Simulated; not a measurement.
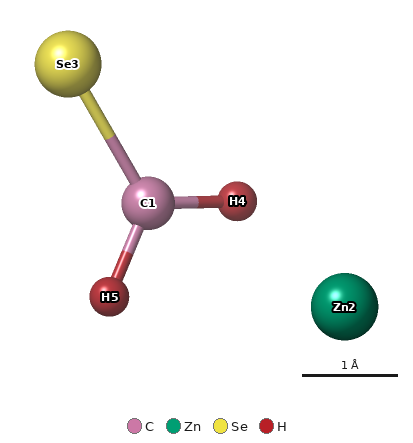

*The structure as given in the input (ball-and-stick view, seen at a tilt; atoms are numbered from 1 in the order of the input). Sticks mark near contacts.*

**Run report: CH2SeZn, molecular dynamics (part 1 of 2)**

System: CH2SeZn.
Method: RKS r2SCAN/def2-SVP.

The geometry comes from this level: PBE0-D4/def2-TZVP. Figures and captions count atoms from 1; the log counts them from 0 in places.

## Input
```yaml
crystal:
  periodic: [false, false, false]
  atoms:
    - {symbol: C, position_ang: [-0.051441, -0.586775, -0.138096]}
    - {symbol: Zn, position_ang: [0.722588, 2.351214, 0.883282]}
    - {symbol: Se, position_ang: [-1.426464, -0.660753, -1.212016]}
    - {symbol: H, position_ang: [0.963849, -0.484230, -0.513121]}
    - {symbol: H, position_ang: [-0.158632, -0.693157, 0.938551]}
basis:
  gaussian: {orbitals: def2-SVP}
hamiltonian: {xc: {name: r2SCAN}}
md: {timestep: 2 fs, n_steps: 50, ensemble: nvt_nose_hoover, temperature: 500, initial_velocities: maxwell_boltzmann, seed: 616}
```

Run as:
```bash
dft run in.yaml --threads 2 --pin off --events-out ev --progress --plain --max-ram 4352MiB
```

## Log
```
Functional definition: r2SCAN
  name "r2SCAN"
  cite "Furness, Kaplan, Ning, Perdew & Sun, J. Phys. Chem. Lett. 11, 8208 (2020) doi:10.1021/acs.jpclett.0c02405"
  cite "Furness, Kaplan, Ning, Perdew & Sun, J. Phys. Chem. Lett. 11, 9248 (2020) doi:10.1021/acs.jpclett.0c03077"
  parent r2scan
  parameter k0 = 0.174
  parameter k1 = 0.065
  parameter a1 = 4.9479
  exchange = r2scan_x(k0 = k0, k1 = k1, a1 = a1)
  correlation = r2scan_c
978 factors; their error is unknown
mean field evaluation 1: about -114802.4285 eV, gradient 6.6e1 eV
mean field evaluation 2: about -114544.7527 eV, gradient 1.6e2 eV
mean field evaluation 4: about -114820.1794 eV, gradient 1.1e1 eV
mean field evaluation 8: about -114820.4631 eV, gradient 4.1e-1 eV
mean field evaluation 16: about -114820.3328 eV, gradient 1.6e-3 eV
mean field -114820.33283124 eV, -4219.5694035310 hartree, gradient 1.6e-5 eV, S^2 0.000000; 0 other end points of the search recorded, 0 dependent functions left out
the calculation of the forces begins
reference -114820.33284374 eV, -4219.5694039906 hartree; 36, 36 occupied and 51, 51 virtual orbitals, 978 factors
md step     0: t =     0.00 fs  T =   500.0 K  F+E_penalty+E_count = -114820.33283124 eV  E_kin = 0.193890 eV  conserved = -114820.13894124 eV  (30 SCF iters)
these checks for a lower state are left out or cut short: starts, cluster_reference, orbital_swaps, neighbouring_geometries, increment
978 factors; their error is unknown
mean field -114820.31995905 eV, -4219.5689304871 hartree, gradient 1.9e-5 eV, S^2 0.000000; 0 other end points of the search recorded, 0 dependent functions left out
the calculation of the forces begins
reference -114820.31997155 eV, -4219.5689309464 hartree; 36, 36 occupied and 51, 51 virtual orbitals, 978 factors
md step     1: t =     2.00 fs  T =   465.4 K  F+E_penalty+E_count = -114820.31995905 eV  E_kin = 0.180492 eV  conserved = -114820.13946842 eV  (30 SCF iters)
[... from here on the SCF iterations and repeated set-up lines of each step are left out, up to the last step ...]
md step     2: t =     4.00 fs  T =   360.6 K  F+E_penalty+E_count = -114820.27529231 eV  E_kin = 0.139852 eV  conserved = -114820.13545296 eV  (30 SCF iters)
md step     3: t =     6.00 fs  T =   297.6 K  F+E_penalty+E_count = -114820.25152511 eV  E_kin = 0.115401 eV  conserved = -114820.13617289 eV  (30 SCF iters)
md step     4: t =     8.00 fs  T =   274.5 K  F+E_penalty+E_count = -114820.24324617 eV  E_kin = 0.106450 eV  conserved = -114820.13691178 eV  (29 SCF iters)
md step     5: t =    10.00 fs  T =   273.6 K  F+E_penalty+E_count = -114820.24168598 eV  E_kin = 0.106087 eV  conserved = -114820.13581749 eV  (30 SCF iters)
md step     6: t =    12.00 fs  T =   295.5 K  F+E_penalty+E_count = -114820.25324996 eV  E_kin = 0.114575 eV  conserved = -114820.13903984 eV  (31 SCF iters)
md step     7: t =    14.00 fs  T =   280.6 K  F+E_penalty+E_count = -114820.24407612 eV  E_kin = 0.108796 eV  conserved = -114820.13583060 eV  (29 SCF iters)
md step     8: t =    16.00 fs  T =   298.9 K  F+E_penalty+E_count = -114820.25132828 eV  E_kin = 0.115904 eV  conserved = -114820.13620161 eV  (29 SCF iters)
md step     9: t =    18.00 fs  T =   348.7 K  F+E_penalty+E_count = -114820.27221819 eV  E_kin = 0.135214 eV  conserved = -114820.13807510 eV  (29 SCF iters)
md step    10: t =    20.00 fs  T =   382.8 K  F+E_penalty+E_count = -114820.28356909 eV  E_kin = 0.148458 eV  conserved = -114820.13654945 eV  (30 SCF iters)
md step    11: t =    22.00 fs  T =   403.1 K  F+E_penalty+E_count = -114820.29482758 eV  E_kin = 0.156315 eV  conserved = -114820.14037704 eV  (30 SCF iters)
md step    12: t =    24.00 fs  T =   336.7 K  F+E_penalty+E_count = -114820.26561340 eV  E_kin = 0.130552 eV  conserved = -114820.13735206 eV  (30 SCF iters)
md step    13: t =    26.00 fs  T =   250.6 K  F+E_penalty+E_count = -114820.23067513 eV  E_kin = 0.097196 eV  conserved = -114820.13613830 eV  (30 SCF iters)
md step    14: t =    28.00 fs  T =   192.9 K  F+E_penalty+E_count = -114820.20891968 eV  E_kin = 0.074802 eV  conserved = -114820.13709108 eV  (29 SCF iters)
md step    15: t =    30.00 fs  T =   171.8 K  F+E_penalty+E_count = -114820.19662832 eV  E_kin = 0.066606 eV  conserved = -114820.13329083 eV  (29 SCF iters)
md step    16: t =    32.00 fs  T =   249.4 K  F+E_penalty+E_count = -114820.23185930 eV  E_kin = 0.096725 eV  conserved = -114820.13878873 eV  (29 SCF iters)
md step    17: t =    34.00 fs  T =   307.9 K  F+E_penalty+E_count = -114820.25296288 eV  E_kin = 0.119390 eV  conserved = -114820.13778407 eV  (30 SCF iters)
md step    18: t =    36.00 fs  T =   340.1 K  F+E_penalty+E_count = -114820.26435164 eV  E_kin = 0.131894 eV  conserved = -114820.13735918 eV  (30 SCF iters)
md step    19: t =    38.00 fs  T =   348.9 K  F+E_penalty+E_count = -114820.26987407 eV  E_kin = 0.135315 eV  conserved = -114820.14023411 eV  (30 SCF iters)
md step    20: t =    40.00 fs  T =   285.9 K  F+E_penalty+E_count = -114820.23904398 eV  E_kin = 0.110881 eV  conserved = -114820.13458633 eV  (30 SCF iters)
md step    21: t =    42.00 fs  T =   265.5 K  F+E_penalty+E_count = -114820.23369326 eV  E_kin = 0.102958 eV  conserved = -114820.13785061 eV  (30 SCF iters)
md step    22: t =    44.00 fs  T =   244.3 K  F+E_penalty+E_count = -114820.22421038 eV  E_kin = 0.094748 eV  conserved = -114820.13726035 eV  (30 SCF iters)
md step    23: t =    46.00 fs  T =   219.6 K  F+E_penalty+E_count = -114820.21239862 eV  E_kin = 0.085141 eV  conserved = -114820.13571878 eV  (29 SCF iters)
md step    24: t =    48.00 fs  T =   217.9 K  F+E_penalty+E_count = -114820.21474865 eV  E_kin = 0.084494 eV  conserved = -114820.13938516 eV  (29 SCF iters)
md step    25: t =    50.00 fs  T =   173.5 K  F+E_penalty+E_count = -114820.19168701 eV  E_kin = 0.067295 eV  conserved = -114820.13416090 eV  (29 SCF iters)
md step    26: t =    52.00 fs  T =   194.1 K  F+E_penalty+E_count = -114820.20166846 eV  E_kin = 0.075257 eV  conserved = -114820.13682330 eV  (29 SCF iters)
md step    27: t =    54.00 fs  T =   244.2 K  F+E_penalty+E_count = -114820.22073295 eV  E_kin = 0.094695 eV  conserved = -114820.13726647 eV  (30 SCF iters)
md step    28: t =    56.00 fs  T =   293.7 K  F+E_penalty+E_count = -114820.23745487 eV  E_kin = 0.113873 eV  conserved = -114820.13586526 eV  (28 SCF iters)
md step    29: t =    58.00 fs  T =   354.4 K  F+E_penalty+E_count = -114820.26480907 eV  E_kin = 0.137416 eV  conserved = -114820.14100124 eV  (30 SCF iters)
md step    30: t =    60.00 fs  T =   303.3 K  F+E_penalty+E_count = -114820.23979115 eV  E_kin = 0.117607 eV  conserved = -114820.13718306 eV  (30 SCF iters)
md step    31: t =    62.00 fs  T =   219.5 K  F+E_penalty+E_count = -114820.20522564 eV  E_kin = 0.085134 eV  conserved = -114820.13624052 eV  (30 SCF iters)
md step    32: t =    64.00 fs  T =   164.4 K  F+E_penalty+E_count = -114820.18269492 eV  E_kin = 0.063758 eV  conserved = -114820.13597257 eV  (28 SCF iters)
md step    33: t =    66.00 fs  T =   158.5 K  F+E_penalty+E_count = -114820.17741051 eV  E_kin = 0.061461 eV  conserved = -114820.13377342 eV  (30 SCF iters)
md step    34: t =    68.00 fs  T =   240.1 K  F+E_penalty+E_count = -114820.21294247 eV  E_kin = 0.093109 eV  conserved = -114820.13868579 eV  (29 SCF iters)
md step    35: t =    70.00 fs  T =   284.5 K  F+E_penalty+E_count = -114820.22749809 eV  E_kin = 0.110313 eV  conserved = -114820.13744800 eV  (29 SCF iters)
md step    36: t =    72.00 fs  T =   285.4 K  F+E_penalty+E_count = -114820.22625096 eV  E_kin = 0.110671 eV  conserved = -114820.13743159 eV  (28 SCF iters)
md step    37: t =    74.00 fs  T =   257.6 K  F+E_penalty+E_count = -114820.21330559 eV  E_kin = 0.099901 eV  conserved = -114820.13682543 eV  (30 SCF iters)
md step    38: t =    76.00 fs  T =   235.7 K  F+E_penalty+E_count = -114820.20064360 eV  E_kin = 0.091388 eV  conserved = -114820.13415625 eV  (30 SCF iters)
md step    39: t =    78.00 fs  T =   276.5 K  F+E_penalty+E_count = -114820.21910536 eV  E_kin = 0.107213 eV  conserved = -114820.13838959 eV  (29 SCF iters)
md step    40: t =    80.00 fs  T =   280.2 K  F+E_penalty+E_count = -114820.21723071 eV  E_kin = 0.108664 eV  conserved = -114820.13685907 eV  (30 SCF iters)
md step    41: t =    82.00 fs  T =   252.9 K  F+E_penalty+E_count = -114820.20551313 eV  E_kin = 0.098051 eV  conserved = -114820.13753120 eV  (30 SCF iters)
md step    42: t =    84.00 fs  T =   194.5 K  F+E_penalty+E_count = -114820.18036226 eV  E_kin = 0.075442 eV  conserved = -114820.13653300 eV  (30 SCF iters)
md step    43: t =    86.00 fs  T =   148.1 K  F+E_penalty+E_count = -114820.15737656 eV  E_kin = 0.057443 eV  conserved = -114820.13277468 eV  (30 SCF iters)
md step    44: t =    88.00 fs  T =   209.2 K  F+E_penalty+E_count = -114820.18357828 eV  E_kin = 0.081130 eV  conserved = -114820.13662444 eV  (29 SCF iters)
md step    45: t =    90.00 fs  T =   288.4 K  F+E_penalty+E_count = -114820.21231488 eV  E_kin = 0.111847 eV  conserved = -114820.13656953 eV  (29 SCF iters)
md step    46: t =    92.00 fs  T =   347.7 K  F+E_penalty+E_count = -114820.23447670 eV  E_kin = 0.134844 eV  conserved = -114820.13826243 eV  (29 SCF iters)
md step    47: t =    94.00 fs  T =   331.2 K  F+E_penalty+E_count = -114820.22564866 eV  E_kin = 0.128424 eV  conserved = -114820.13861595 eV  (29 SCF iters)
md step    48: t =    96.00 fs  T =   242.0 K  F+E_penalty+E_count = -114820.18367965 eV  E_kin = 0.093857 eV  conserved = -114820.13360020 eV  (30 SCF iters)
md step    49: t =    98.00 fs  T =   210.9 K  F+E_penalty+E_count = -114820.17207554 eV  E_kin = 0.081773 eV  conserved = -114820.13601895 eV  (30 SCF iters)
these checks for a lower state are left out or cut short: starts, cluster_reference, orbital_swaps, neighbouring_geometries, increment
978 factors; their error is unknown
mean field -114820.16724314 eV, -4219.5633182806 hartree, gradient 2.5e-5 eV, S^2 0.000000; 0 other end points of the search recorded, 0 dependent functions left out
the calculation of the forces begins
reference -114820.16725536 eV, -4219.5633187299 hartree; 36, 36 occupied and 51, 51 virtual orbitals, 978 factors
978 factors; their error is unknown
mean field evaluation 416: about -114419.0620 eV, gradient 1.7e2 eV
mean field -114820.16724314 eV, -4219.5633182806 hartree, gradient 2.4e-5 eV, S^2 0.000000; 1 other end points of the search recorded, 0 dependent functions left out
the calculation of the forces begins
reference -114820.16725536 eV, -4219.5633187299 hartree; 36, 36 occupied and 51, 51 virtual orbitals, 978 factors
md step    50: t =   100.00 fs  T =   207.4 K  F+E_penalty+E_count = -114820.16724314 eV  E_kin = 0.080428 eV  conserved = -114820.13437554 eV  (30 SCF iters)
```

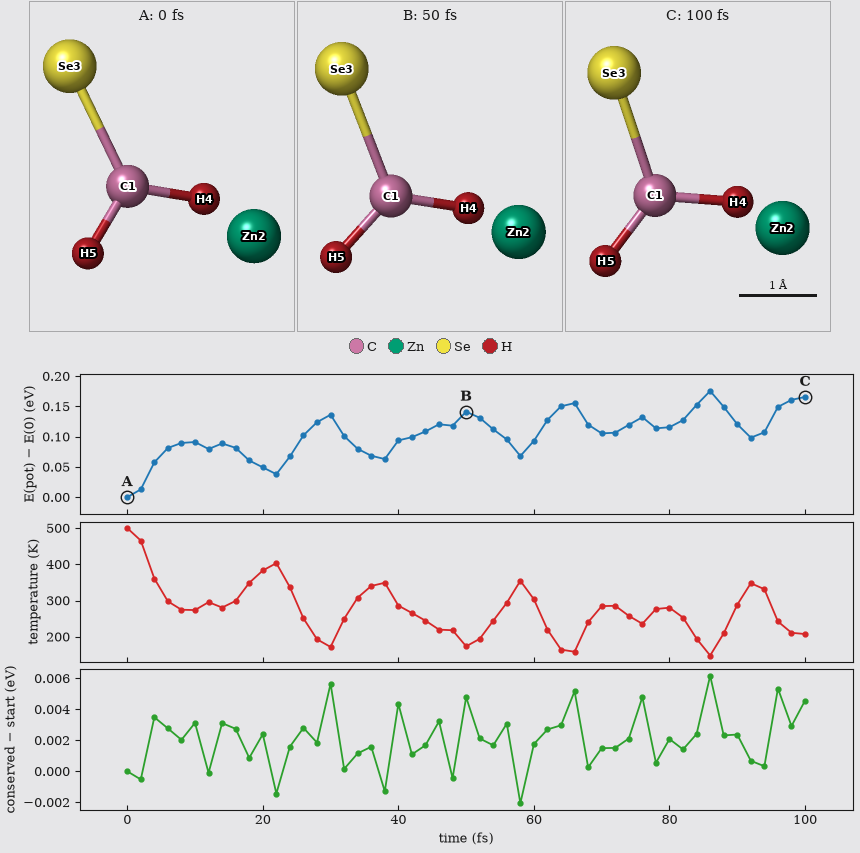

*Frames of the molecular dynamics (ball-and-stick, seen at a tilt) above the curves, on which the letters mark them.*

The trajectory kept here has 51 frames over 100 fs. The temperature starts at 500 K, ranges from 148 to 500 K and averages 246 K over the second half. The potential energy ends 0.166 eV above its first value. The conserved quantity stays within 0.0082 eV. After an unweighted best fit of the last frame on the first, the root-mean-square displacement is 0.29 Å.

```
Total energy: -114820.16725536 eV, -4219.5633187299 hartree
Atom 0 at     0.009467    -0.955174    -0.119334 Å, force    -0.278472     1.221545    -0.774370 eV/Å
Atom 1 at     0.613201     2.249365     0.780245 Å, force     0.046563     0.007182     0.031286 eV/Å
Atom 2 at    -1.345674    -0.510615    -1.129095 Å, force    -0.588016    -0.278093    -0.216230 eV/Å
Atom 3 at     0.960271    -0.555890    -0.470793 Å, force     0.630928    -0.410860     0.378069 eV/Å
Atom 4 at    -0.115290    -1.388184     0.859348 Å, force     0.188998    -0.539774     0.581245 eV/Å
Dipole moment:     0.211296    -0.067277     0.165842 e Å
```

## Trajectory as extended XYZ (Å, eV, eV/Å), 51 frames, from step=0 to step=50
```
5
Properties=species:S:1:pos:R:3:forces:R:3 step=0 time_fs=0.0 energy=-114820.33283 temperature=500.0
C    -0.0514   -0.5868   -0.1381   -0.1118   0.1520  -0.0648
Zn    0.7226    2.3512    0.8833   -0.0212  -0.1189  -0.0335
Se   -1.4265   -0.6608   -1.2120   -0.3020  -0.0363  -0.2387
H     0.9638   -0.4842   -0.5131    0.4326   0.0416  -0.1096
H    -0.1586   -0.6932    0.9386    0.0025  -0.0384   0.4464
5
Properties=species:S:1:pos:R:3:forces:R:3 step=1 time_fs=2.0 energy=-114820.31996 temperature=465.4
C    -0.0358   -0.5965   -0.1294   -0.2122  -0.0534  -0.4235
Zn    0.7204    2.3508    0.8814   -0.0235  -0.1386  -0.0362
Se   -1.4269   -0.6575   -1.2116    0.1071   0.0497  -0.0059
H     0.9936   -0.5209   -0.5309   -0.2085   0.0415   0.3356
H    -0.1982   -0.7624    0.9422    0.3371   0.1009   0.1300
5
Properties=species:S:1:pos:R:3:forces:R:3 step=2 time_fs=4.0 energy=-114820.27529 temperature=360.6
C    -0.0209   -0.6065   -0.1221   -0.5939  -0.3325  -0.3090
Zn    0.7183    2.3502    0.8795   -0.0252  -0.1579  -0.0384
Se   -1.4274   -0.6543   -1.2112    0.4735   0.1188   0.2022
H     1.0153   -0.5560   -0.5357   -0.4803   0.0804   0.5415
H    -0.2248   -0.8278    0.9508    0.6258   0.2912  -0.3962
5
Properties=species:S:1:pos:R:3:forces:R:3 step=3 time_fs=6.0 energy=-114820.25152 temperature=297.6
C    -0.0079   -0.6174   -0.1157   -1.3076  -0.5089  -0.3414
Zn    0.7161    2.3496    0.8776   -0.0255  -0.1740  -0.0395
Se   -1.4275   -0.6510   -1.2107    0.7829   0.1625   0.3897
H     1.0186   -0.5880   -0.5199   -0.1136   0.1526   0.3586
H    -0.2274   -0.8821    0.9442    0.6638   0.3678  -0.3674
5
Properties=species:S:1:pos:R:3:forces:R:3 step=4 time_fs=8.0 energy=-114820.24325 temperature=274.5
C     0.0009   -0.6301   -0.1105   -1.8390  -0.4671  -0.7830
Zn    0.7139    2.3489    0.8757   -0.0245  -0.1845  -0.0389
Se   -1.4274   -0.6476   -1.2100    1.0144   0.1769   0.5517
H     1.0176   -0.6142   -0.4903    0.4348   0.2264  -0.0042
H    -0.2047   -0.9222    0.9235    0.4143   0.2483   0.2744
5
Properties=species:S:1:pos:R:3:forces:R:3 step=5 time_fs=10.0 energy=-114820.24169 temperature=273.6
C     0.0038   -0.6442   -0.1077   -1.5245  -0.3728  -1.2170
Zn    0.7117    2.3480    0.8737   -0.0226  -0.1871  -0.0364
Se   -1.4267   -0.6442   -1.2091    1.1432   0.1625   0.6694
H     1.0333   -0.6318   -0.4609    0.3020   0.2810  -0.1679
H    -0.1661   -0.9529    0.9134    0.1019   0.1164   0.7518
5
Properties=species:S:1:pos:R:3:forces:R:3 step=6 time_fs=12.0 energy=-114820.25325 temperature=295.5
C     0.0018   -0.6596   -0.1089   -0.7026  -0.4870  -0.7472
Zn    0.7095    2.3471    0.8717   -0.0196  -0.1811  -0.0325
Se   -1.4254   -0.6406   -1.2078    1.1588   0.1248   0.7206
H     1.0605   -0.6385   -0.4379   -0.3627   0.2983  -0.1615
H    -0.1235   -0.9791    0.9320   -0.0738   0.2450   0.2206
5
Properties=species:S:1:pos:R:3:forces:R:3 step=7 time_fs=14.0 energy=-114820.24408 temperature=280.6
C    -0.0025   -0.6765   -0.1125   -0.1207  -0.5764   0.0825
Zn    0.7073    2.3460    0.8697   -0.0154  -0.1685  -0.0274
Se   -1.4236   -0.6370   -1.2061    1.0792   0.0696   0.7098
H     1.0738   -0.6339   -0.4210   -0.7040   0.2728  -0.2318
H    -0.0837   -0.9960    0.9591   -0.2390   0.4026  -0.5331
5
Properties=species:S:1:pos:R:3:forces:R:3 step=8 time_fs=16.0 energy=-114820.25133 temperature=298.9
C    -0.0071   -0.6953   -0.1158   -0.0845  -0.4035   0.3952
Zn    0.7050    2.3449    0.8677   -0.0102  -0.1509  -0.0212
Se   -1.4213   -0.6334   -1.2041    0.9287   0.0012   0.6546
H     1.0602   -0.6188   -0.4131   -0.4102   0.2317  -0.4166
H    -0.0531   -0.9975    0.9658   -0.4239   0.3216  -0.6121
5
Properties=species:S:1:pos:R:3:forces:R:3 step=9 time_fs=18.0 energy=-114820.27222 temperature=348.7
C    -0.0120   -0.7154   -0.1178   -0.3473  -0.0118  -0.0261
Zn    0.7028    2.3436    0.8657   -0.0046  -0.1303  -0.0144
Se   -1.4184   -0.6297   -1.2018    0.7143  -0.0745   0.5604
H     1.0309   -0.5948   -0.4210    0.1662   0.1912  -0.5690
H    -0.0387   -0.9866    0.9491   -0.5286   0.0255   0.0492
5
Properties=species:S:1:pos:R:3:forces:R:3 step=10 time_fs=20.0 energy=-114820.28357 temperature=382.8
C    -0.0181   -0.7355   -0.1200   -0.1920   0.4238  -0.6689
Zn    0.7005    2.3423    0.8636    0.0005  -0.1089  -0.0079
Se   -1.4153   -0.6261   -1.1992    0.4191  -0.1474   0.4099
H     1.0079   -0.5635   -0.4508    0.2377   0.0643  -0.4139
H    -0.0445   -0.9748    0.9342   -0.4653  -0.2318   0.6808
5
Properties=species:S:1:pos:R:3:forces:R:3 step=11 time_fs=22.0 energy=-114820.29483 temperature=403.1
C    -0.0248   -0.7544   -0.1242    0.3635   0.6925  -0.4716
Zn    0.6983    2.3409    0.8616    0.0052  -0.0898  -0.0025
Se   -1.4119   -0.6226   -1.1964    0.0411  -0.2036   0.1891
H     0.9940   -0.5296   -0.4965   -0.1769  -0.1906   0.0510
H    -0.0681   -0.9718    0.9454   -0.2329  -0.2085   0.2340
5
Properties=species:S:1:pos:R:3:forces:R:3 step=12 time_fs=24.0 energy=-114820.26561 temperature=336.7
C    -0.0303   -0.7710   -0.1301    0.6079   0.8028   0.2090
Zn    0.6960    2.3394    0.8595    0.0090  -0.0744   0.0016
Se   -1.4085   -0.6191   -1.1935   -0.3646  -0.2351  -0.0703
H     0.9732   -0.5030   -0.5403   -0.3130  -0.3989   0.4502
H    -0.1007   -0.9768    0.9656    0.0606  -0.0944  -0.5906
```

The run behind this (5 atoms in its input) took 2.2 min on 2 threads of Arm Neoverse V2. The host was shared, and the program was a development build.
